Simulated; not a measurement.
**Optical spectrum of YCl (model structure), level by level**

Aim: to see which settings the spectrum of YCl (model structure) depends on, and what each costs. The structure is a model built here, which may or may not match a known phase.

Program: an electronic-structure code. Level of theory: DFT, PBE, plane-wave PAW, default files, scalar-relativistic, independent-particle optical response without local fields. Results are calculated unless marked as measured.

## 1. Set-up

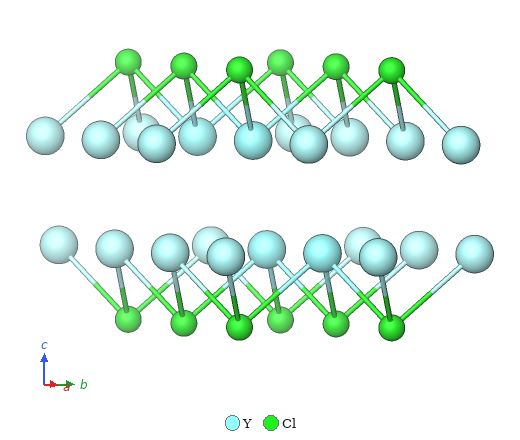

The cell as given, from the side, with the c axis up (yttrium teal, chlorine green). 2×1×1 cells are drawn. Some periodic images of atoms are drawn too.

The cell holds 4 atoms: 2 Y and 2 Cl. Cell: a = 3.703 Å, b = 3.703 Å, c = 36.171 Å, α = 90.0°, β = 90.0°, γ = 60.0°. All Sc replaced by Y in a single layer of ScCl. Vacuum lies along c. The height across the vacuum is the one that the program set for its solve, not the one typed.

Structure file:

```cif
data_structure
_symmetry_space_group_name_H-M 'P 1'
_symmetry_Int_Tables_number 1
_cell_length_a 3.7028
_cell_length_b 3.7028
_cell_length_c 36.1707
_cell_angle_alpha 90.000
_cell_angle_beta 90.000
_cell_angle_gamma 60.000
_cell_volume 429.49
loop_
_atom_site_label
_atom_site_type_symbol
_atom_site_fract_x
_atom_site_fract_y
_atom_site_fract_z
_atom_site_occupancy
Y1 Y 0.66667 0.66667 0.26434 1
Y2 Y 0.33333 0.33333 0.33840 1
Cl3 Cl 0.00000 0.00000 0.21587 1
Cl4 Cl 0.00000 0.00000 0.38687 1
```

## 2. Relaxation

Spectra hang on bond lengths, so the cell is first brought to its minimum.

This step: DFT, PBE, plane-wave PAW, default files, scalar-relativistic, relaxation.

The input, input.yaml:

```yaml
crystal:
  lattice:
    - [3.70283088, 0.0, 0.0]
    - [1.85141544, 3.20674561, 0.0]
    - [0.0, 0.0, 21.801412]
  atoms:
    - { symbol: "Y", position: [0.66666667, 0.66666667, 0.43856383] }
    - { symbol: "Y", position: [0.33333333, 0.33333333, 0.56143617] }
    - { symbol: Cl, position: [0.0, 0.0, 0.35814385] }
    - { symbol: Cl, position: [0.0, 0.0, 0.64185615] }
  periodic: [true, true, false]
kpoints:
  mp_grid: { grid: [8, 8, 1] }
scf:
  occupations: { method: fermi_dirac, width: 0.05 }
hamiltonian:
  xc: pbe
  pseudopotentials: { kind: paw }
output:
  forces: true
  stress: true
relax:
  f_tol: 0.02
  max_steps: 50
  cell: {}
```

Run with:

```
> dft run input.yaml --threads 4 --pin off --max-ram 8192MiB --backend cpu --events-out ev --progress --plain --runs-dir out
```

Numbers of over 12 decimals in the logs are rounded to 6 here.

The program printed:

```text
[...]
cell:  # Å, volume = 439.0998 Å³
    - [3.744020, 0.0, 0]
    - [1.872010, 3.242416, 0]
    - [0, 0, 36.170657]
  atoms:
    - { symbol: Y, position: [0.666667, 0.666667, 0.262057] }
    - { symbol: Y, position: [0.333333, 0.333333, 0.340681] }
    - { symbol: Cl, position: [-1.5870044321569093e-18, 0, 0.213672] }
    - { symbol: Cl, position: [1.5870044321569087e-18, 0, 0.389066] }
[key lines of the parts left out:]
SCF converged after 7 iterations
Free energy (F): -9862.258321 eV
Fermi energy:    -4.680377 eV
P = ½ c Tr σ = 0.0264 N/m
```

Elapsed: 12 s, on 4 threads of Intel Xeon Platinum 8488C (Sapphire Rapids), shared host; peak memory 0.8 GiB; 44 s of CPU time.

With the open boundary the program solves in a cell lengthened to 36.2 Å along the normal; volumes below are of that cell.

Step by step:

| step | energy less that of the first step (eV) | largest force component (eV/Å) | volume (Å³) |
| --- | --- | --- | --- |
| 1 | 0.0000 | 0.5790 | 429.49 |
| 2 | 0.0260 | 0.9296 | 436.17 |
| 3 | -0.0618 | 0.1285 | 435.25 |
| 4 | -0.0630 | 0.0712 | 435.74 |
| 5 | -0.0642 | 0.0079 | 437.78 |
| 6 | -0.0644 | 0.0085 | 439.10 |
| 7* | -0.0644 | 0.0085 | 439.10 |

Relaxation steps marked * repeat the geometry before them on a plane-wave basis chosen anew for their cell, so energy and pressure can jump there. Relaxation step 2 was tried and not accepted.

Forces are held to the 12 operations that the run works with; a distortion that breaks them can't arise in this run.

| cell as run | before | after | change |
| --- | --- | --- | --- |
| a (Å) | 3.703 | 3.744 | +1.1 % |
| b (Å) | 3.703 | 3.744 | +1.1 % |

The atoms that moved most (Å, along periodic axes as changes of fractional coordinates times the final cell, across vacuum about the mean position):

| atom | dx | dy | dz | length |
| --- | --- | --- | --- | --- |
| Y1 | 0.000 | 0.000 | -0.083 | 0.083 |
| Y2 | 0.000 | 0.000 | 0.083 | 0.083 |
| Cl3 | 0.000 | 0.000 | -0.079 | 0.079 |
| Cl4 | 0.000 | 0.000 | 0.079 | 0.079 |

The relaxed structure:

```cif
data_structure
_symmetry_space_group_name_H-M 'P 1'
_symmetry_Int_Tables_number 1
_cell_length_a 3.7440
_cell_length_b 3.7440
_cell_length_c 36.1707
_cell_angle_alpha 90.000
_cell_angle_beta 90.000
_cell_angle_gamma 60.000
_cell_volume 439.10
loop_
_atom_site_label
_atom_site_type_symbol
_atom_site_fract_x
_atom_site_fract_y
_atom_site_fract_z
_atom_site_occupancy
Y1 Y 0.66667 0.66667 0.26206 1
Y2 Y 0.33333 0.33333 0.34068 1
Cl3 Cl 0.00000 0.00000 0.21367 1
Cl4 Cl 0.00000 0.00000 0.38907 1
```

The relaxation ends with a largest force component of 0.0085 eV/Å.

## 3. Spectrum

The spectrum is a sum over vertical transitions between filled and empty bands at the fixed density, so many empty bands are needed.

This step: DFT, PBE, plane-wave PAW, default files, scalar-relativistic, independent-particle optical response without local fields.

The input, input.yaml:

```yaml
crystal:
  lattice:
    - [3.7440196331, 0.0, 0.0]
    - [1.8720098165, 3.2424161145, 0.0]
    - [0.0, 0.0, 21.34]
  atoms:
    - { symbol: "Y", position: [0.6666666667, 0.6666666667, 0.4333672839] }
    - { symbol: "Y", position: [0.3333333333, 0.3333333333, 0.5666327161] }
    - { symbol: Cl, position: [0.0, 0.0, 0.3513561691] }
    - { symbol: Cl, position: [0.0, 0.0, 0.6486438309] }
kpoints:
  mp_grid: { grid: [11, 11, 1] }
scf:
  occupations: { method: fermi_dirac, width: 0.05 }
hamiltonian:
  xc: pbe
  pseudopotentials: { kind: paw }
output:
  optics:
    e_range: [0, 10]
    de: 0.05
    sigma: 0.05
    drude_damping: 0.03
    nscf_kmesh: { grid: [21, 21, 1] }
    bands: { spectra_wanted_up_to: 10 }
```

The program printed:

```text
[...]
Crystal: 4 atoms, lattice volume = 259.061 Å³
Basis set: ecut = 420 eV, 5123 PW (Γ)
Bands: 22, of which v1, the nominal top of the filled ones, is band 18 counted from 1 (17 counted from 0)
[...]
k-points: 16 of 121
[...]
SCF 1 converged in 11 iterations: F = -9862.258100 eV  dr2 = 7.15e-12
[...]
SCF converged after 11 iterations
Free energy (F): -9862.258100 eV
[...]
Fermi energy:    0.592304 eV
[...]
(head of the table of spectra)
# intraband_term = drude
# n_periodic_directions = 2
# eps1_interband_at_0(xx yy zz xy xz yz) = 99.373168 99.373168 8.661725 -0.000000 -0.000000 0.000000
# eps1_interband_at_0_completed(xx yy zz) = 99.393939 99.393939 8.681798
# k_sum = mesh_cells
# eps2_relative_error = 0.0026
# drude_weight_relative_error = 0.0102
# eps1_interband_at_0_relative_error = 0.0095
# f_sum_interband_n_eff(xx yy zz) = 28.238800 28.238800 28.512060
# f_sum_interband_n_eff_momentum_only(xx yy zz) = 31.867628 31.867628 32.142131
# fermi_ev = 0.592229
# fermi_mp_grid = 21 21 1
# fermi_mp_shift = 0 0 0
# occupation_method = fermi_dirac
# smearing_width_ev = 5e-2
# drude_damping_ev = 3e-2
# drude_plasma_energy_squared_ev2(xx yy zz xy xz yz) = 1.005103 1.005103 0.000000 -0.000000 0.000000 0.000000
# drude_plasma_energy_ev(xx yy zz) = 1.002548 1.002548 0.000000
# f_sum_intraband_n_eff(xx yy zz) = 0.188841 0.188841 0.000000
# f_sum_n_eff(xx yy zz) = 28.427642 28.427642 28.512060 of n_electrons = 36.000000
```

Elapsed: 41 s, on 4 threads; peak memory 1.7 GiB.

Numbers from this step:

| Property | Result |
| --- | --- |
| strongest absorbance peak | 5.441 eV |
| peak absorbance | 15.45 % |
| bands summed | 58 |
| spectra valid up to | 14.34 eV |
| program's estimate of the k-sum error in Im epsilon | 0.26 % |
| electrons in the f-sum | 28.43 |

The absorbance of the free sheet, E ∥ x or y has structure finer than the step of the table below, so its rows give means over 0.5 eV, whole bins alone (the curve runs from 0.3 to 10 eV). Peaks (eV: height): 2.40: 12.6, 5.45: 15.4, 5.70: 13.7, 6.15: 15.1, 7.00: 10.00, 7.80: 12.2, 8.90: 13.8.

Absorbance of the free sheet, E ∥ x or y against photon energy; means over each step:

| photon energy (eV) | absorbance of the free sheet, E ∥ x or y (%) |
| --- | --- |
| 1.0 | 0.398 |
| 1.5 | 1.21 |
| 2.0 | 2.83 |
| 2.5 | 10.4 |
| 3.0 | 8.38 |
| 3.5 | 3.48 |
| 4.0 | 3.17 |
| 4.5 | 5.48 |
| 5.0 | 7.18 |
| 5.5 | 13.0 |
| 6.0 | 12.7 |
| 6.5 | 5.80 |
| 7.0 | 9.01 |
| 7.5 | 8.73 |
| 8.0 | 10.6 |
| 8.5 | 10.7 |
| 9.0 | 12.8 |
| 9.5 | 10.4 |

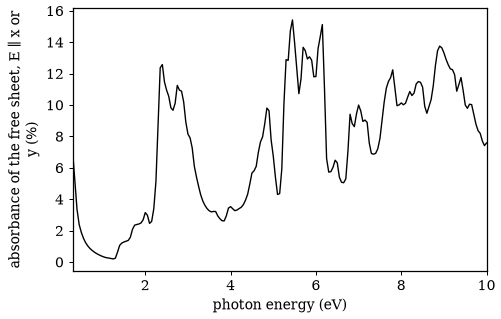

Absorbance of the free sheet, E ∥ x or y, plotted against photon energy.

## 4. Line width, 0.3 eV

Only the lines' width or shape changes, not the transitions.

input.yaml, as its differences from that of step 3:

```diff
@@ -21,3 +21,3 @@
     de: 0.05
-    sigma: 0.05
+    sigma: 0.3
     drude_damping: 0.03
```

The program printed:

```text
[...]
Crystal: 4 atoms, lattice volume = 259.061 Å³
Basis set: ecut = 420 eV, 5123 PW (Γ)
Bands: 22, of which v1, the nominal top of the filled ones, is band 18 counted from 1 (17 counted from 0)
[...]
k-points: 16 of 121
[...]
SCF 1 converged in 11 iterations: F = -9862.258100 eV  dr2 = 7.15e-12
[...]
SCF converged after 11 iterations
Free energy (F): -9862.258100 eV
[...]
Fermi energy:    0.592304 eV
[...]
(head of the table of spectra)
# intraband_term = drude
# n_periodic_directions = 2
[...]
# eps1_interband_at_0_completed(xx yy zz) = 32.843154 32.843154 6.804562
# k_sum = mesh_cells
# eps2_relative_error = 0.0004
# drude_weight_relative_error = 0.0102
# eps1_interband_at_0_relative_error = 0.0178
# f_sum_interband_n_eff(xx yy zz) = 28.587352 28.587352 28.872224
# f_sum_interband_n_eff_momentum_only(xx yy zz) = 32.358193 32.358193 32.677787
# fermi_ev = 0.592229
# fermi_mp_grid = 21 21 1
# fermi_mp_shift = 0 0 0
# occupation_method = fermi_dirac
# smearing_width_ev = 5e-2
# drude_damping_ev = 3e-2
[...]
# drude_plasma_energy_ev(xx yy zz) = 1.002483 1.002483 0.000000
# f_sum_intraband_n_eff(xx yy zz) = 0.188817 0.188817 0.000000
# f_sum_n_eff(xx yy zz) = 28.776169 28.776169 28.872224 of n_electrons = 36.000000
```

Elapsed: 46 s, on 4 threads; peak memory 1.6 GiB; 3 min of CPU time.

This step gave:

- strongest absorbance peak: 5.710 eV
- peak absorbance: 12.80 %
- bands summed: 62
- spectra valid up to: 14.92 eV
- program's estimate of the k-sum error in Im epsilon: 0.04 %
- electrons in the f-sum: 28.78

The absorbance of the free sheet has structure finer than the step of the table below, so its rows give means over 0.5 eV, whole bins alone (the curve runs from 0.3 to 10 eV). Peaks (eV: height): base run 2.40: 12.6, 5.45: 15.4, 5.70: 13.7, 6.15: 15.1, 7.00: 10.00, 7.80: 12.2, 8.90: 13.8; line width, 0.3 eV 2.65: 10.3, 5.70: 12.8, 9.00: 12.5.

The runs together. Absorbance of the free sheet against photon energy; means over each step:

| photon energy (eV) | base run (%) | line width, 0.3 eV (%) |
| --- | --- | --- |
| 1.0 | 0.398 | 0.800 |
| 1.5 | 1.21 | 1.22 |
| 2.0 | 2.83 | 3.75 |
| 2.5 | 10.4 | 9.27 |
| 3.0 | 8.38 | 8.19 |
| 3.5 | 3.48 | 4.00 |
| 4.0 | 3.17 | 3.37 |
| 4.5 | 5.48 | 5.58 |
| 5.0 | 7.18 | 8.07 |
| 5.5 | 13.0 | 12.0 |
| 6.0 | 12.7 | 11.8 |
| 6.5 | 5.80 | 7.48 |
| 7.0 | 9.01 | 8.26 |
| 7.5 | 8.73 | 9.11 |
| 8.0 | 10.6 | 10.6 |
| 8.5 | 10.7 | 11.0 |
| 9.0 | 12.8 | 12.2 |
| 9.5 | 10.4 | 10.5 |

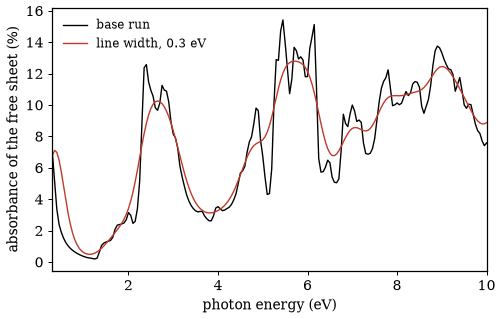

Absorbance of the free sheet against photon energy.

The strongest peak goes from 5.44 to 5.71 eV, at about the same cost.

## 5. Another setting tried

In this try the input is made faulty on purpose, to show what that does.

input.yaml, as its differences from that of step 4:

```diff
@@ -14,2 +14,3 @@
   occupations: { method: fermi_dirac, width: 0.05 }
+  max_iter: 60
 hamiltonian:
@@ -21,3 +22,3 @@
     de: 0.05
-    sigma: 0.3
+    sigma: 0.05
     drude_damping: 0.03
@@ -25 +26,2 @@
     bands: { spectra_wanted_up_to: 10 }
+    scheme: tetrahedron
```

The program printed:

```text
Error: YAML parse error: error: line 27 column 5: unknown variant `tetrahedron`, expected one of fermi_dirac, gaussian, methfessel_paxton
  --> <input>:27:5
   |
25 |     nscf_kmesh: { grid: [21, 21, 1] }
26 |     bands: { spectra_wanted_up_to: 10 }
27 |     scheme: tetrahedron
   |     ^ unknown variant `tetrahedron`, expected one of fermi_dirac, gaussian, methfessel_paxton
```

Elapsed: 0.03 s, on 4 threads; peak memory 0.031 GiB.

The run ended with an error.

The program's message: “Error: YAML parse error: error: line 27 column 5: unknown variant `tetrahedron`, expected one of fermi_dirac, gaussian, methfessel_paxton”

The change that led to it: output.optics.scheme = "tetrahedron".

The base run's input doesn't have this fault.

## 6. Functional LDA

Another local or semilocal functional on the same cell shows how much of the result is the choice of functional.

This step: DFT, LDA, plane-wave PAW, default files, scalar-relativistic, independent-particle optical response without local fields.

input.yaml, as its differences from that of step 5:

```diff
@@ -14,5 +14,4 @@
   occupations: { method: fermi_dirac, width: 0.05 }
-  max_iter: 60
 hamiltonian:
-  xc: pbe
+  xc: lda
   pseudopotentials: { kind: paw }
@@ -26,2 +25 @@
     bands: { spectra_wanted_up_to: 10 }
-    scheme: tetrahedron
```

The program printed:

```text
[...]
Crystal: 4 atoms, lattice volume = 259.061 Å³
Basis set: ecut = 420 eV, 5123 PW (Γ)
Bands: 22, of which v1, the nominal top of the filled ones, is band 18 counted from 1 (17 counted from 0)
[...]
k-points: 16 of 121
[...]
SCF 1 converged in 12 iterations: F = -9585.051245 eV  dr2 = 6.38e-13
[...]
SCF converged after 12 iterations
Free energy (F): -9585.051245 eV
[...]
Fermi energy:    0.333985 eV
[...]
(head of the table of spectra)
# intraband_term = drude
# n_periodic_directions = 2
[...]
# eps1_interband_at_0_completed(xx yy zz) = 95.556518 95.556518 8.986148
# k_sum = mesh_cells
# eps2_relative_error = 0.0025
# drude_weight_relative_error = 0.0088
# eps1_interband_at_0_relative_error = 0.0077
# f_sum_interband_n_eff(xx yy zz) = 28.146375 28.146375 28.452827
# f_sum_interband_n_eff_momentum_only(xx yy zz) = 31.856387 31.856387 32.193068
# fermi_ev = 0.333940
# fermi_mp_grid = 21 21 1
# fermi_mp_shift = 0 0 0
# occupation_method = fermi_dirac
# smearing_width_ev = 5e-2
# drude_damping_ev = 3e-2
[...]
# drude_plasma_energy_ev(xx yy zz) = 0.964889 0.964889 0.000000
# f_sum_intraband_n_eff(xx yy zz) = 0.174921 0.174921 0.000000
# f_sum_n_eff(xx yy zz) = 28.321295 28.321295 28.452827 of n_electrons = 36.000000
```

Wall time 41 s (4 threads); peak memory 1.6 GiB.

Read-outs, printed or worked out from the files:

* strongest absorbance peak: 6.039 eV
* peak absorbance: 15.25 %
* bands summed: 57
* spectra valid up to: 14.04 eV
* program's estimate of the k-sum error in Im epsilon: 0.25 %
* electrons in the f-sum: 28.32

The absorbance of the free sheet has structure finer than the step of the table below, so its rows give means over 1 eV, whole bins alone (the curve runs from 0.3 to 10 eV). Peaks (eV: height): base run 2.4: 12.6, 5.5: 15.4, 5.7: 13.7, 6.2: 15.1, 7.0: 10.00, 7.8: 12.2, 8.9: 13.8; functional LDA 2.4: 12.3, 2.7: 12.3, 5.3: 14.3, 5.6: 14.9, 6.0: 15.2, 8.3: 12.2, 8.8: 13.1.

The runs together. Absorbance of the free sheet against photon energy; means over each step:

| photon energy (eV) | base run (%) | functional LDA (%) |
| --- | --- | --- |
| 1 | 0.694 | 0.802 |
| 2 | 4.48 | 4.89 |
| 3 | 7.71 | 7.64 |
| 4 | 3.44 | 3.54 |
| 5 | 8.65 | 9.63 |
| 6 | 11.0 | 10.7 |
| 7 | 7.66 | 8.52 |
| 8 | 10.7 | 11.1 |
| 9 | 11.7 | 11.7 |

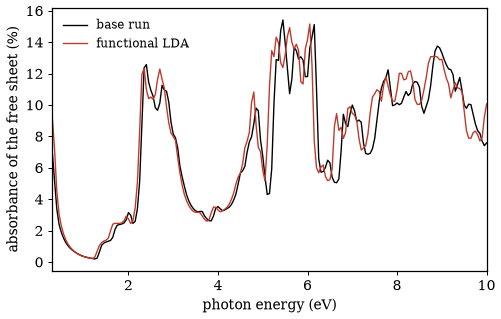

Absorbance of the free sheet, plotted against photon energy.

The strongest peak goes from 5.44 to 6.04 eV, at about the same cost.

## 7. Functional r2SCAN

Against step 3, at the same geometry, the functional and the cutoff change.

One rung up from the GGA: a meta-GGA.

This step: DFT, r2SCAN, plane-wave PAW, default files, scalar-relativistic, independent-particle optical response without local fields.

input.yaml, as its differences from that of step 6:

```diff
@@ -15,3 +15,3 @@
 hamiltonian:
-  xc: lda
+  xc: r2scan
   pseudopotentials: { kind: paw }
```

Total energies of two functionals don't compare. The cutoff isn't typed and follows the default for these files.

The program printed:

```text
[...]
Crystal: 4 atoms, lattice volume = 259.061 Å³
Basis set: ecut = 500 eV, 6545 PW (Γ), exchange–correlation on 120×120×640 points (64 copies of the dense FFT grid, shifted against one another)
Bands: 22, of which v1, the nominal top of the filled ones, is band 18 counted from 1 (17 counted from 0)
[...]
k-points: 16 of 121
[...]
SCF 1 converged in 12 iterations: F = -9893.297538 eV  dr2 = 4.12e-12
[...]
SCF converged after 12 iterations
Free energy (F): -9893.297538 eV
[...]
Fermi energy:    0.587189 eV
[...]
(head of the table of spectra)
# intraband_term = drude
# n_periodic_directions = 2
[...]
# eps1_interband_at_0_completed(xx yy zz) = 121.071211 121.071211 7.747411
# k_sum = mesh_cells
# eps2_relative_error = 0.0010
# drude_weight_relative_error = 0.0056
# eps1_interband_at_0_relative_error = 0.0037
# f_sum_interband_n_eff(xx yy zz) = 29.292373 29.292373 29.742064
# f_sum_interband_n_eff_momentum_only(xx yy zz) = 29.985259 29.985259 30.440529
# fermi_ev = 0.587237
# fermi_mp_grid = 21 21 1
# fermi_mp_shift = 0 0 0
# occupation_method = fermi_dirac
# smearing_width_ev = 5e-2
# drude_damping_ev = 3e-2
[...]
# drude_plasma_energy_ev(xx yy zz) = 1.158207 1.158207 0.000000
# f_sum_intraband_n_eff(xx yy zz) = 0.252034 0.252034 0.000000
# f_sum_n_eff(xx yy zz) = 29.544407 29.544407 29.742064 of n_electrons = 36.000000
```

Elapsed: 96 s, on 4 threads; peak memory 2.3 GiB; 6.2 min of CPU time.

This step gave:

| Property | Result |
| --- | --- |
| strongest absorbance peak | 6.590 eV |
| peak absorbance | 17.83 % |
| bands summed | 56 |
| spectra valid up to | 14.13 eV |
| program's estimate of the k-sum error in Im epsilon | 0.1 % |
| electrons in the f-sum | 29.54 |

(Continued in part 2 of 2.)

[Logs are printed without paths, hosts, clocks, repeated set-up lines and the standing remarks that a program may print on its own settings, such as how far it seeks lower states.]

[Hosts, paths, dates, database ids (printed as entryN), source tags and the programs' standing remarks are cut or masked in the printed files.]
